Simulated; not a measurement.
# Which line is the isotropic one? ⁷Li in Li₂CrCl₄

Li₂CrCl₄ (space group C2/m, No. 12). Its Cr ions each carry a spin of 2, and some of their spin density reaches the other nuclei. That density was computed with PBEsol (U = 3.7 eV on Cr), relaxed atoms and all moments parallel, and scaled down to the polarisation that a field gives above the ordering temperature, as S(S + 1)/(T − θ), with θ set to zero, which leaves the size of the shifts rough. The spread of the sidebands comes from the dipole fields of the ions. The spectra are drawn for 4.7 T (77.8 MHz) and 340 K, with lines of a set width; real ones are often much broader and then run together.

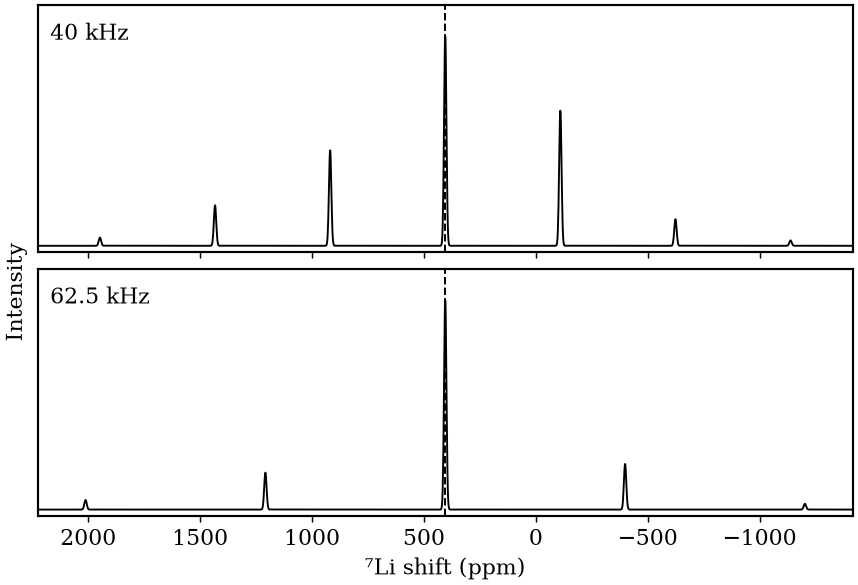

The isotropic line stands at 405 ppm (dashed) in both spectra. All others are sidebands, 514 ppm apart at 40 kHz and 804 ppm at 62.5 kHz, so they move when the rate changes and give themselves away. Faster spinning also leaves fewer of them. Orbital shifts and those from an anisotropic g aren't included. Quadrupolar couplings are left out too. The run says nothing on whether this crystal structure is the stable one.

The run (SCF and fields at the nuclei, PBEsol+U, spin-polarised, Li2CrCl4, 14 atoms, k-mesh 3×4×4, cutoff 420 eV) took 17 s on 4 threads of Arm Neoverse V2, shared host.
